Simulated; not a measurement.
## Run report: LiAsF₆, band-structure calculation

- system: LiAsF₆ (8 atoms in the cell)
- method: DFT, PBE with spin-orbit coupling, plane waves, PAW

The structure derives from a Materials Project entry. The geometry comes from this level: r2SCAN. Figures and captions count atoms from 1; the log counts them from 0 in places.

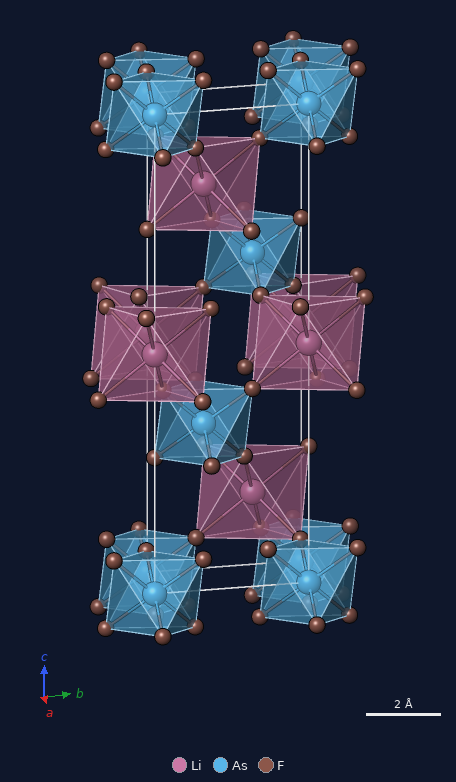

Fig. 1: The structure as given in the input (polyhedral view of the cell 3 times as large as that of the calculation, set on its symmetry axes, seen at an oblique angle; polyhedra are completed across the faces of the cell). An atom can appear more than once, as a periodic image.

## Input
```yaml
crystal:
  lattice:
    - [2.4718936601, 1.4271484701, 4.3570991847]
    - [-2.4718936601, 1.4271484701, 4.3570991847]
    - [0.0, -2.8542969402, 4.3570991847]
  atoms:
    - { symbol: Li, position: [0.5, 0.5, 0.5] }
    - { symbol: As, position: [0.0, 0.0, 0.0] }
    - { symbol: F, position: [0.8842277684, 0.6576887159, 0.2276833591] }
    - { symbol: F, position: [0.2276833591, 0.8842277684, 0.6576887159] }
    - { symbol: F, position: [0.6576887159, 0.2276833591, 0.8842277684] }
    - { symbol: F, position: [0.7723166409, 0.1157722316, 0.3423112841] }
    - { symbol: F, position: [0.3423112841, 0.7723166409, 0.1157722316] }
    - { symbol: F, position: [0.1157722316, 0.3423112841, 0.7723166409] }
kpoints:
  mp_grid: { grid: [6, 6, 6] }
  band_path:
    path:
      - [0.0, 0.0, 0.0]
      - [-0.5, -0.5, -0.5]
      - [-0.5, -0.238190727, -0.761809273]
      - [-0.238190727, 0.238190727, -0.5]
      - [0.0, 0.0, -0.5]
      - [0.0, 0.3690953635, -0.3690953635]
      - [-0.3690953635, 0.0, -0.6309046365]
      - [-0.5, 0.0, -0.5]
      - [0.0625, -0.020833, 0.166667]
    npoints: 1
hamiltonian:
  xc: pbe
scf:
  occupations: { method: fixed }
  n_extra_bands: 12
magnetization:
  noncollinear: true
  spin_orbit: true
output:
  forces: true
  stress: true
  eigenvalues: true
```

Launch command:
```bash
dft run input.yaml --threads 4 --pin off --max-ram 5529MiB --backend cpu --events-out ev --progress --plain --runs-dir out
```

## What the program printed
```
scf.n_extra_bands = 12 over 60 filled bands (N_el = 60.0): the run solves 72 bands
Engine: dft, aarch64-unknown-linux-gnu
Pseudopotentials: kind: paw_fr
Pseudopotential: Li, paw_fr, valence charge 3, recommended cutoff 420 eV (normal), Li.paw#standard-fr
Pseudopotential: As, paw_fr, valence charge 15, recommended cutoff 420 eV (normal), As.paw#standard-fr
Pseudopotential: F, paw_fr, valence charge 7, recommended cutoff 420 eV (normal), F.paw#standard-fr
Functional definition: PBE
  parameter kappa = 0.804
  parameter beta = 0.06672455060314922
  exchange = pbe_x(kappa = kappa, mu = beta*pi^2/3)
  correlation = pbe_c(beta = beta)
non-collinear run that drives no moment, with spin-orbit: no starting moment large enough to seed its density (crystal.atoms[].spin), no starting occupations that ask for one, no magnetisation constraint and no magnetic field, so the semilocal B_xc is pinned to zero
Crystal: 8 atoms, lattice volume = 92.225 Å³
Basis set: ecut = 420 eV, 1809 PW (Γ), exchange–correlation on 72×72×72 points (8 copies of the dense FFT grid, shifted against one another)
Bands: 72, of which v1, the nominal top of the filled ones, is band 60 counted from 1 (59 counted from 0)
Symmetry: 6 space group operations + 6 with time reversal
Magnetic group: BNS 148.18 (UNI 1248), of the structure as read, at distance tolerance 4.5e-5 Å
k-points: 40 of 216
Projection manifold: j_resolved (fully-relativistic pseudo-atomic orbitals)
Non-local potential: Li, projectors of the file, l = 0: 3, l = 1: 4, l = 2: 2
Non-local potential: As, projectors of the file, l = 0: 2, l = 1: 4, l = 2: 6, l = 3: 2
Non-local potential: F, projectors of the file, l = 0: 2, l = 1: 4, l = 2: 2
PAW form: soft (Blöchl's): semilocal exchange-correlation on the pseudo side does not see the compensation charge
PAW one-centre angular grid: Li, 110 points (default); XC on 64 Gauss nodes
PAW one-centre angular grid: As, 590 points (default); XC on 64 Gauss nodes
PAW one-centre angular grid: F, 110 points (default); XC on 64 Gauss nodes
Initial density: superposition of atomic densities (chi_scale 0.1, normalization cell, long waves kept (reshape's long-wave potential 0.10 eV rms))
Initial wavefunctions: pseudopotential atomic-orbital guess
Functional: x = pbe(κ = 0.804, μ = 0.2195149727645171), c = pbe(β = 0.06672455060314922)
SCF iter   1: F=—  HF=-9914.839087 eV  |F-HF|=—  |Δ(HF+E_count)|=         —  Δρ=8.54e-2  dr2=3.11e0  dr2_m=0.00e0 (ungated)  ethr=3.10e-3  |M|=0.00e0 ∫|m|=0.00e0 μB  |m|>n=0.0e0 m-floor=0.0e0 τ_xc=0.0e0  β_m=0.30  ⟨swp⟩=4.3  Hψ=6412  notcnv=0  defer=298
preconditioner: auto → Resta (q_TF=auto, 2.540 Å⁻¹)  ε∞=3.1  [insulator: Δε(μ)=5.508 eV  Ē_g=18.343 eV  n_scr=20 (ndim 8)  ℏωp=26.8 eV  f_vac=0.100  ε∞_Penn≈3.1]
spin=Noncollinear: Resta preconditioning applied to the charge; magnetization (m_x, m_y, m_z) channels mix plain (no charge-response kernel on spin).
SCF iter   2: F=—  HF=-9914.101314 eV  |F-HF|=—  |Δ(HF+E_count)|=   7.38e-1  Δρ=6.01e-2  dr2=1.58e0  dr2_m=0.00e0 (ungated)  ethr=3.10e-3  |M|=0.00e0 ∫|m|=0.00e0 μB  |m|>n=0.0e0 m-floor=0.0e0 τ_xc=0.0e0  β_m=0.65  ⟨swp⟩=2.1  Hψ=1770  notcnv=0  defer=318
SCF iter   3: F=—  HF=-9913.353905 eV  |F-HF|=—  |Δ(HF+E_count)|=   7.47e-1  Δρ=9.24e-3  dr2=5.69e-2  dr2_m=0.00e0 (ungated)  ethr=2.64e-3  |M|=0.00e0 ∫|m|=0.00e0 μB  |m|>n=0.0e0 m-floor=0.0e0 τ_xc=0.0e0  β_m=0.60  ⟨swp⟩=4.4  Hψ=2689  notcnv=0  defer=318
SCF iter   4: F=—  HF=-9913.333194 eV  |F-HF|=—  |Δ(HF+E_count)|=   2.07e-2  Δρ=2.83e-3  dr2=6.98e-3  dr2_m=0.00e0 (ungated)  ethr=9.49e-5  |M|=0.00e0 ∫|m|=0.00e0 μB  |m|>n=0.0e0 m-floor=0.0e0 τ_xc=0.0e0  β_m=0.80  ⟨swp⟩=3.2  Hψ=2689  notcnv=0  defer=320
SCF iter   5: F=—  HF=-9913.335949 eV  |F-HF|=—  |Δ(HF+E_count)|=   2.76e-3  Δρ=1.40e-3  dr2=1.11e-3  dr2_m=0.00e0 (ungated)  ethr=1.16e-5  |M|=0.00e0 ∫|m|=0.00e0 μB  |m|>n=0.0e0 m-floor=0.0e0 τ_xc=0.0e0  β_m=0.75  ⟨swp⟩=2.7  Hψ=2665  notcnv=0  defer=320
SCF iter   6: F=—  HF=-9913.335950 eV  |F-HF|=—  |Δ(HF+E_count)|=   5.92e-7  Δρ=2.98e-4  dr2=8.11e-5  dr2_m=0.00e0 (ungated)  ethr=1.84e-6  |M|=0.00e0 ∫|m|=0.00e0 μB  |m|>n=0.0e0 m-floor=0.0e0 τ_xc=0.0e0  β_m=0.88  ⟨swp⟩=2.0  Hψ=2182  notcnv=0  defer=320
SCF iter   7: F=—  HF=-9913.335935 eV  |F-HF|=—  |Δ(HF+E_count)|=   1.45e-5  Δρ=5.53e-5  dr2=2.74e-6  dr2_m=0.00e0 (ungated)  ethr=1.35e-7  |M|=0.00e0 ∫|m|=0.00e0 μB  |m|>n=0.0e0 m-floor=0.0e0 τ_xc=0.0e0  β_m=0.94  ⟨swp⟩=2.0  Hψ=2698  notcnv=0  defer=320
SCF iter   8: F=-9913.335938 eV  HF=-9913.335938 eV  |F-HF|=1.65e-7  |Δ(HF+E_count)|=   2.64e-6  Δρ=9.28e-6  dr2=8.46e-8  dr2_m=0.00e0 (ungated)  ethr=1.67e-10  |M|=0.00e0 ∫|m|=0.00e0 μB  |m|>n=0.0e0 m-floor=0.0e0 τ_xc=0.0e0  ⟨swp⟩=13.7  Hψ=8894  notcnv=0
SCF 1 converged in 8 iterations: F = -9913.335938 eV  dr2 = 8.46e-8
  greatest PAW one-centre occupation: 1.000 electrons in one spin orbital (limit 2), on the As atom at site 1 (counted from 0), in its partial waves of l = 2
```

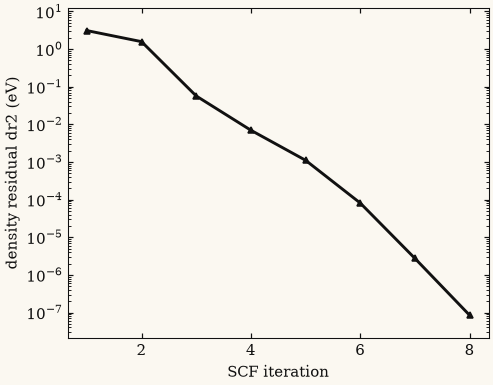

Fig. 2: Convergence of the self-consistent field: density residual dr2 against the SCF iteration. The residual falls at every step.

```
NSCF: frozen V_eff on 9 k-points
SCF converged after 8 iterations
Magnetization: |M| = 0.0000 μB,  M = (+0.0000, +0.0000, +0.0000) μB
Absolute magnetization: 0.0000 μB (∫|m|)
  site 0: m = (+0.0000, +0.0000, +0.0000) μB, |m| = 0.0000 μB  (R = 0.84 Å)
  site 1: m = (+0.0000, +0.0000, +0.0000) μB, |m| = 0.0000 μB  (R = 0.72 Å)
  site 2: m = (+0.0000, +0.0000, +0.0000) μB, |m| = 0.0000 μB  (R = 0.72 Å)
  site 3: m = (+0.0000, +0.0000, +0.0000) μB, |m| = 0.0000 μB  (R = 0.72 Å)
  site 4: m = (+0.0000, +0.0000, +0.0000) μB, |m| = 0.0000 μB  (R = 0.72 Å)
  site 5: m = (+0.0000, +0.0000, +0.0000) μB, |m| = 0.0000 μB  (R = 0.72 Å)
  site 6: m = (+0.0000, +0.0000, +0.0000) μB, |m| = 0.0000 μB  (R = 0.72 Å)
  site 7: m = (+0.0000, +0.0000, +0.0000) μB, |m| = 0.0000 μB  (R = 0.72 Å)
Free energy (F): -9913.335938 eV
Harris-Foulkes:  -9913.335938 eV  (|F-HF|=1.65e-7)
Internal energy: -9913.335938 eV  (E = F + TS)
E sigma→0 (E₀):  -9913.335938 eV
Fermi energy:    0.458773 eV
--- Per-component energies (eV) ---
  E_band       = -729.114910
  E_kinetic    = 1367.441432
  E_local      = -6535.120737  (includes V_loc(G=0)·N_el)
  E_nonlocal   = -253.233610
  E_hartree    = 2795.296501
  E_xc         = -565.776496
  E_vxc        = -703.638547  (∫ρ·V_xc dr)
  E_paw        = -3071.127166  (= ΣΔE_a)
  E_vpaw       = -195.166303  (= ΣTr[D̂ρ^β])
  E_aug_tail   = 0.012590  (compensation charges beyond the density's cutoff)
  E_ewald      = -3650.828452
  E_smearing   = -0.000000  (= −TS)
  E_closure    = -0.000000  (closes the sum)
  Σ components = -9913.335938   (vs F -9913.335938, Δ=0.00e0)
--- Forces (eV/Å), atoms counted from 1 ---
  atom   1  Li     0.00000000    -0.00000000     0.00000000
  atom   2  As     0.00000000     0.00000000     0.00000000
  atom   3  F      0.22689211    -0.46759246    -0.36721333
  atom   4  F      0.29150089     0.43029056    -0.36721333
  atom   5  F     -0.51839300     0.03730190    -0.36721333
  atom   6  F     -0.29150089    -0.43029056     0.36721333
  atom   7  F      0.51839300    -0.03730190     0.36721333
  atom   8  F     -0.22689211     0.46759246     0.36721333
  max |Σ_I F_I| component: 1.11e-16 eV/Å
--- Stress (GPa, compression-positive) ---
        6.433119      -0.000000      -0.000000
        0.000000       6.433119      -0.000000
       -0.000000      -0.000000       6.386835
  P = ⅓ Tr σ = 6.4177 GPa (64.177 kbar)
--- Band table (eV; the first three rows and the last of 40) ---
  k-point 0: bands = ["-40.3757", "-40.3757", "-34.8381", "-34.8381", "-34.8358", "-34.8358", "-34.1328", "-34.1328", "-34.1325", "-34.1325", "-34.0384", "-34.0384", "-22.0228", "-22.0228", "-20.2995", "-20.2995", "-20.2628", "-20.2628", "-20.2524", "-20.2524", "-19.4618", "-19.4618", "-19.4618", "-19.4618", "-8.1113", "-8.1113", "-4.3999", "-4.3999", "-4.3428", "-4.3428", "-4.1605", "-4.1605", "-2.2058", "-2.2058", "-2.0144", "-2.0144", "-1.9890", "-1.9890", "-1.2339", "-1.2339", "-1.2291", "-1.2291", "-0.7047", "-0.7047", "-0.2236", "-0.2236", "-0.2184", "-0.2184", "-0.0137", "-0.0137", "0.0288", "0.0288", "0.0335", "0.0335", "0.0755", "0.0755", "0.4347", "0.4347", "0.4588", "0.4588", "6.3225", "6.3225", "11.7964", "11.7964", "12.1747", "12.1747", "12.5436", "12.5436", "12.6997", "12.6997", "15.4526", "15.4526"]
  k-point 1: bands = ["-40.3757", "-40.3757", "-34.8380", "-34.8380", "-34.8358", "-34.8358", "-34.1327", "-34.1327", "-34.1325", "-34.1325", "-34.0384", "-34.0384", "-21.9903", "-21.9903", "-20.3132", "-20.3132", "-20.2815", "-20.2815", "-20.2550", "-20.2550", "-19.4759", "-19.4759", "-19.4654", "-19.4654", "-8.0629", "-8.0629", "-4.3854", "-4.3854", "-4.2720", "-4.2720", "-4.1312", "-4.1312", "-2.1084", "-2.1084", "-2.0223", "-2.0223", "-1.8763", "-1.8763", "-1.3630", "-1.3630", "-1.3271", "-1.3271", "-0.6013", "-0.6013", "-0.3502", "-0.3502", "-0.2555", "-0.2555", "-0.1866", "-0.1866", "-0.0699", "-0.0699", "-0.0005", "-0.0005", "0.1713", "0.1713", "0.4310", "0.4310", "0.4580", "0.4580", "6.5057", "6.5057", "11.6085", "11.6085", "12.3951", "12.3951", "12.6466", "12.6466", "13.0606", "13.0606", "15.2520", "15.2520"]
  k-point 2: bands = ["-40.3756", "-40.3756", "-34.8380", "-34.8380", "-34.8358", "-34.8358", "-34.1327", "-34.1327", "-34.1325", "-34.1325", "-34.0384", "-34.0384", "-21.9200", "-21.9200", "-20.4026", "-20.4026", "-20.2774", "-20.2774", "-20.2437", "-20.2437", "-19.5052", "-19.5052", "-19.4729", "-19.4729", "-7.9629", "-7.9629", "-4.4182", "-4.4182", "-4.1066", "-4.1066", "-3.9771", "-3.9771", "-2.1271", "-2.1271", "-1.9264", "-1.9264", "-1.6232", "-1.6232", "-1.5440", "-1.5440", "-1.3965", "-1.3965", "-0.8040", "-0.8040", "-0.5588", "-0.5588", "-0.4613", "-0.4613", "-0.2683", "-0.2683", "-0.1049", "-0.1049", "-0.0200", "-0.0200", "0.2710", "0.2710", "0.4000", "0.4000", "0.4343", "0.4343", "6.8295", "6.8295", "11.6123", "11.6123", "12.6101", "12.6101", "12.9823", "12.9823", "13.4721", "13.4721", "14.9178", "14.9178"]
  k-point 39: bands = ["-40.3756", "-40.3756", "-34.8381", "-34.8381", "-34.8357", "-34.8357", "-34.1328", "-34.1328", "-34.1325", "-34.1325", "-34.0384", "-34.0384", "-21.9091", "-21.9091", "-20.4634", "-20.4634", "-20.2502", "-20.2502", "-20.2377", "-20.2377", "-19.4857", "-19.4857", "-19.4856", "-19.4856", "-7.8552", "-7.8552", "-4.2358", "-4.2358", "-4.0351", "-4.0351", "-3.9882", "-3.9882", "-2.0546", "-2.0546", "-2.0285", "-2.0285", "-1.8041", "-1.8041", "-1.2669", "-1.2669", "-1.2630", "-1.2630", "-1.0631", "-1.0631", "-0.6205", "-0.6205", "-0.6031", "-0.6031", "-0.5916", "-0.5916", "-0.0279", "-0.0279", "0.0007", "0.0007", "0.0748", "0.0748", "0.3670", "0.3670", "0.3938", "0.3938", "7.0434", "7.0434", "11.3827", "11.3827", "13.1912", "13.1912", "13.2283", "13.2283", "13.4728", "13.4728", "15.3348", "15.3348"]
```

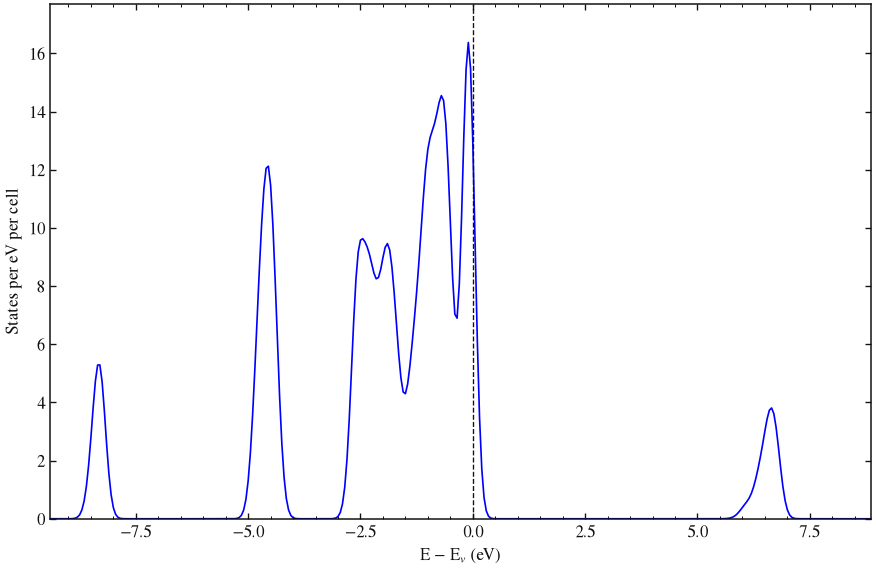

Fig. 3: Density of states (the curve is built from the levels of the k mesh with Gaussians 0.3 eV wide, which also blur the band edges), with energies from the valence-band top. There is a gap of 5.86 eV on the k-point mesh. Small ripples come from the finite k-point mesh.

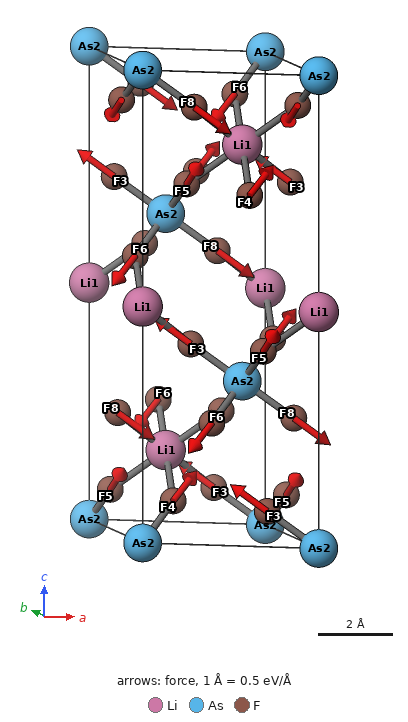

Fig. 4: Forces on the atoms as red arrows (ball-and-stick view of the cell 3 times as large as that of the calculation, set on its symmetry axes, seen slightly off an axis; atoms are numbered from 1 in the order of the input). The largest act on all 6 F atoms (0.64 eV/Å). The geometry is not a stationary point of this energy.

## Summary

| quantity | value |
| --- | --- |
| outcome | converged |
| space group (tolerance 0.01 Å) | R-3 (148) |
| electrons treated | 60 |
| free energy | −9913.3359 eV |
| Fermi energy | 0.459 eV |
| gap on the k-point mesh | 5.86 eV |
| net moment of the cell | 0.00 μB |
| integrated absolute moment | 0.00 μB |
| pressure | 6.42 GPa |
| largest force (length of the vector) | 0.636 eV/Å |
| hardware | 4 threads of Arm Neoverse V1, 24 GiB of memory available, shared host |
| wall time | 23 s (CPU time 90 s) |
| peak memory | 0.92 GiB |

## Remarks

The cell is under a pressure of 6.4 GPa at this level, so it is not at its equilibrium volume.
